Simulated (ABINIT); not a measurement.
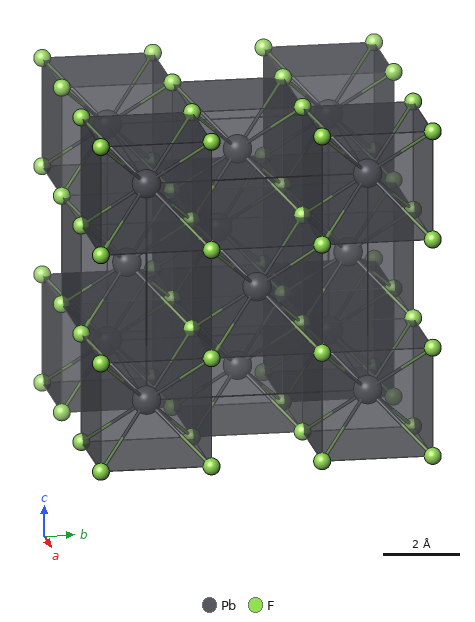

Figure 1. The structure as given in the input (polyhedral view of the cell 4 times as large as that of the calculation, set on its symmetry axes, seen slightly off an axis; polyhedra are completed across the faces of the cell).

G0W0 calculation of PbF₂ (part 1 of 3)

System: PbF₂ (Fm-3m, 3 atoms in the cell).
Method: Kohn-Sham DFT of a periodic cell, LDA, PseudoDojo NC SR LDA v0.4.1 standard, G0W0, no spin polarisation (ABINIT 10.8.3).

The structure derives from an entry of the Crystallography Open Database.

Input
```
# Datasets
ndtset 4

# Pseudopotentials
pp_dirpath "./"
pseudos "Pb.upf, F.upf"

# Structure
acell 4.1912481663 4.1912481663 4.1912481663 Angstrom
rprim
     0.0000000000     0.7071067812     0.7071067812
     0.7071067812     0.0000000000     0.7071067812
     0.7071067812     0.7071067812     0.0000000000
ntypat 2
znucl 82 9
natom 3
typat 1 2 2
xred
            0.0            0.0            0.0
            3/4            3/4            3/4
            1/4            1/4            1/4

# Plane-wave basis
ecut 952.398519 eV

# k points
kptopt 1
ngkpt 4 4 4
nshiftk 1
shiftk 0.0 0.0 0.0
istwfk *1

# Exchange and correlation
ixc 7

# Bands and occupations
occopt 1

# SCF cycle
nstep 80
diemac 6.0

# Output
iomode 3
prteig 0
prtebands 0

# Dataset 1: ground state
nband1 14
tolvrs1 1.0e-12
prtden1 1
prtwf1 0

# Dataset 2: empty bands at fixed density
iscf2 -2
getden2 1
nband2 136
nbdbuf2 12
tolwfr2 1.0e-12
nstep2 120
prtden2 0

# Dataset 3: screening
optdriver3 3
getwfk3 2
nband3 124
ecuteps3 8.5
ecutwfn3 21.0
inclvkb3 2
ppmodel3 2
nfreqim3 0

# Dataset 4: self-energy
optdriver4 4
getwfk4 2
nband4 124
ecuteps4 8.5
ecutsigx4 35.0
ecutwfn4 35.0
symsigma4 1
getscr4 3
getden4 1
ppmodel4 2
gw_qprange4 0
```

Run on 4 threads of Intel Xeon (Granite Rapids), 192 GiB of memory available, shared host.

Launch command:
```bash
mpirun --bind-to none -np 4 abinit run.abi > log 2>&1
```

Log
```
.Version 10.8.3 of ABINIT
 DATASET    1 : space group Fm -3 m (#225); Bravais cF (face-center cubic)
================================================================================
 Values of the parameters that define the memory need for DATASET  1.
     intxc =       0    ionmov =       0      iscf =       7    lmnmax =       6
     lnmax =       6     mgfft =      45  mpssoang =       3    mqgrid =    3001
     natom =       3  nloc_mem =       1    nspden =       1   nspinor =       1
    nsppol =       1      nsym =      48    n1xccc =    2501    ntypat =       2
    occopt =       1   xclevel =       1
       mpw =        3511          nfft =       91125          nkpt =           8
================================================================================
================================================================================

 DATASET    2 : space group Fm -3 m (#225); Bravais cF (face-center cubic)
================================================================================
 Values of the parameters that define the memory need for DATASET  2.
     intxc =       0    ionmov =       0      iscf =      -2    lmnmax =       6
     lnmax =       6     mgfft =      45  mpssoang =       3    mqgrid =    3001
     natom =       3  nloc_mem =       1    nspden =       1   nspinor =       1
    nsppol =       1      nsym =      48    n1xccc =    2501    ntypat =       2
    occopt =       1   xclevel =       1
       mpw =        3511          nfft =       91125          nkpt =           8
================================================================================
================================================================================

 DATASET    3 : space group Fm -3 m (#225); Bravais cF (face-center cubic)
================================================================================
 Values of the parameters that define the memory need for DATASET  3.
     intxc =       0    ionmov =       0      iscf =       7    lmnmax =       6
     lnmax =       6     mgfft =      36  mpssoang =       3    mqgrid =    3001
     natom =       3  nloc_mem =       1    nspden =       1   nspinor =       1
    nsppol =       1      nsym =      48    n1xccc =    2501    ntypat =       2
    occopt =       1   xclevel =       1
       mpw =        1639          nfft =       46656          nkpt =           8
================================================================================
================================================================================

 DATASET    4 : space group Fm -3 m (#225); Bravais cF (face-center cubic)
================================================================================
 Values of the parameters that define the memory need for DATASET  4.
     intxc =       0    ionmov =       0      iscf =       7    lmnmax =       6
     lnmax =       6     mgfft =      45  mpssoang =       3    mqgrid =    3001
     natom =       3  nloc_mem =       1    nspden =       1   nspinor =       1
    nsppol =       1      nsym =      48    n1xccc =    2501    ntypat =       2
    occopt =       1   xclevel =       1
       mpw =        3511          nfft =       91125          nkpt =           8
================================================================================
================================================================================

--------------------------------------------------------------------------------
------------- Echo of variables that govern the present computation ------------
--------------------------------------------------------------------------------
 -outvars: echo values of preprocessed input variables --------
            acell      7.9203111600E+00  7.9203111600E+00  7.9203111600E+00 Bohr
              amu      2.07200000E+02  1.89984032E+01
           diemac      6.00000000E+00
             ecut1     3.50000000E+01 Hartree
             ecut2     3.50000000E+01 Hartree
             ecut3     2.10000000E+01 Hartree
             ecut4     3.50000000E+01 Hartree
          ecuteps1     0.00000000E+00 Hartree
          ecuteps2     0.00000000E+00 Hartree
          ecuteps3     8.50000000E+00 Hartree
          ecuteps4     8.50000000E+00 Hartree
         ecutsigx1     0.00000000E+00 Hartree
         ecutsigx2     0.00000000E+00 Hartree
         ecutsigx3     0.00000000E+00 Hartree
         ecutsigx4     3.50000000E+01 Hartree
          ecutwfn1     0.00000000E+00 Hartree
          ecutwfn2     0.00000000E+00 Hartree
          ecutwfn3     2.10000000E+01 Hartree
          ecutwfn4     3.50000000E+01 Hartree
           getden1          0
           getden2          1
           getden3          0
           getden4          1
           getscr1          0
           getscr2          0
           getscr3          0
           getscr4          3
           getwfk1          0
           getwfk2          0
           getwfk3          2
           getwfk4          2
             iscf1          7
             iscf2         -2
             iscf3          7
             iscf4          7
              ixc           7
           jdtset        1    2    3    4
         kptrlatt        4    0    0      0    4    0      0    0    4
          kptrlen      3.16812446E+01
            natom           3
            nband1         14
            nband2        136
            nband3        124
            nband4        124
           nbdbuf1          0
           nbdbuf2         12
           nbdbuf3          0
           nbdbuf4          0
           ndtset           4
          nfreqim1         -1
          nfreqim2         -1
          nfreqim3          0
          nfreqim4         -1
            ngfft1         45      45      45
            ngfft2         45      45      45
            ngfft3         36      36      36
            ngfft4         45      45      45
             nkpt           8
           npweps1          0
           npweps2          0
           npweps3        411
           npweps4        411
          npwsigx1          0
          npwsigx2          0
          npwsigx3          0
          npwsigx4       3479
            nstep1         80
            nstep2        120
            nstep3         80
            nstep4         80
             nsym          48
           ntypat           2
        optdriver1          0
        optdriver2          0
        optdriver3          3
        optdriver4          4
          ppmodel1          1
          ppmodel2          1
          ppmodel3          2
          ppmodel4          2
           prtden1          1
           prtden2          0
           prtden3          1
           prtden4          1
        prtebands           0
           prteig           0
            prtwf1          0
            prtwf2          1
            prtwf3          1
            prtwf4          1
            rprim      0.0000000000E+00  7.0710678120E-01  7.0710678120E-01
                       7.0710678120E-01  0.0000000000E+00  7.0710678120E-01
                       7.0710678120E-01  7.0710678120E-01  0.0000000000E+00
          spgroup         225
           tolvrs1     1.00000000E-12
           tolvrs2     0.00000000E+00
           tolvrs3     0.00000000E+00
           tolvrs4     0.00000000E+00
           tolwfr1     0.00000000E+00
           tolwfr2     1.00000000E-12
           tolwfr3     0.00000000E+00
           tolwfr4     0.00000000E+00
            typat      1  2  2
           xangst      0.0000000000E+00  0.0000000000E+00  0.0000000000E+00
                       4.4454900001E+00  4.4454900001E+00  4.4454900001E+00
                       1.4818300000E+00  1.4818300000E+00  1.4818300000E+00
            xcart      0.0000000000E+00  0.0000000000E+00  0.0000000000E+00
                       8.4007585957E+00  8.4007585957E+00  8.4007585957E+00
                       2.8002528652E+00  2.8002528652E+00  2.8002528652E+00
             xred      0.0000000000E+00  0.0000000000E+00  0.0000000000E+00
                       7.5000000000E-01  7.5000000000E-01  7.5000000000E-01
                       2.5000000000E-01  2.5000000000E-01  2.5000000000E-01
            znucl       82.00000    9.00000

================================================================================

 chkinp: Checking input parameters for consistency, jdtset=   1.

 chkinp: Checking input parameters for consistency, jdtset=   2.

 chkinp: Checking input parameters for consistency, jdtset=   3.

 chkinp: Checking input parameters for consistency, jdtset=   4.

================================================================================
== DATASET  1 ==================================================================

--- !DatasetInfo
iteration_state: {dtset: 1, }
dimensions: {natom: 3, nkpt: 8, mband: 14, nsppol: 1, nspinor: 1, nspden: 1, mpw: 3511, }
cutoff_energies: {ecut:  35.0, pawecutdg:  -1.0, }
electrons: {nelect:   2.80000000E+01, charge:   0.00000000E+00, occopt:   1.00000000E+00, tsmear:   1.00000000E-02, }
meta: {optdriver: 0, ionmov: 0, optcell: 0, iscf: 7, paral_kgb: 0, }
...

 Exchange-correlation functional for the present dataset will be:
  LDA: Perdew-Wang 92 LSD fit to Ceperley-Alder data - ixc=7
  J.P.Perdew and Y.Wang, PRB 45, 13244 (1992)

 Real(R)+Recip(G) space primitive vectors, cartesian coordinates (Bohr,Bohr^-1):
 R(1)=  0.0000000  5.6005057  5.6005057  G(1)= -0.0892777  0.0892777  0.0892777
 R(2)=  5.6005057  0.0000000  5.6005057  G(2)=  0.0892777 -0.0892777  0.0892777
 R(3)=  5.6005057  5.6005057  0.0000000  G(3)=  0.0892777  0.0892777 -0.0892777
 Unit cell volume ucvol=  3.5132717E+02 bohr^3
 Angles (23,13,12)=  6.00000000E+01  6.00000000E+01  6.00000000E+01 degrees

 getcut: wavevector=  0.0000  0.0000  0.0000  ngfft=  45  45  45
         ecut(hartree)=     35.000   => boxcut(ratio)=   2.08599

--- Pseudopotential description ------------------------------------------------
- pspini: atom type   1  psp file is ./Pb.upf
  82.00000  14.00000  180309                  znucl, zion, pspdat
12 -1012 2 -1 1638                            pspcod,pspxc,lmax,lloc,mmax
     nproj     2     2     2

- pspini: atom type   2  psp file is ./F.upf
   9.00000   7.00000  201202                  znucl, zion, pspdat
12 -1012 2 -1 824                             pspcod,pspxc,lmax,lloc,mmax
     nproj     2     2     1

   1.51292316E+03                                ecore*ucvol(ha*bohr**3)
--------------------------------------------------------------------------------

================================================================================

--- !BeginCycle
iteration_state: {dtset: 1, }
solver: {iscf: 7, nstep: 80, nline: 4, wfoptalg: 0, }
tolerances: {tolvrs: 1.00E-12, }
...
```
